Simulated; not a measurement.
# GaCo: electron bands by spin

GaCo, cubic, space group Pm3̄m (No. 221), with a = 2.878 Å. Computed with r²SCAN (a plane-wave cutoff of 500 eV and 14 × 14 × 14 k-points). The cell of 2 atoms carries a moment of 0.44 μB. Zero is the Fermi level, the same for both spins.

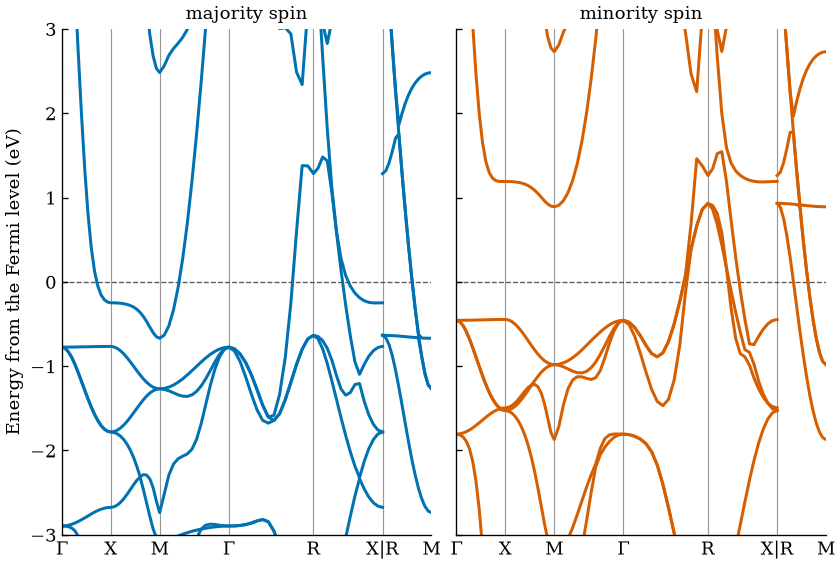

Two majority bands cross the Fermi level. Three minority bands cross the Fermi level. The bands are those of this one magnetic state; whether another order of the moments lies lower isn't tested here.

Run time: 30 s on 2 threads of Arm Neoverse V2, shared host (SCF, bands and DOS, r2SCAN, spin-polarised, GaCo, 2 atoms, k-mesh 14×14×14, cutoff 500 eV, dense mesh 22×22×22).
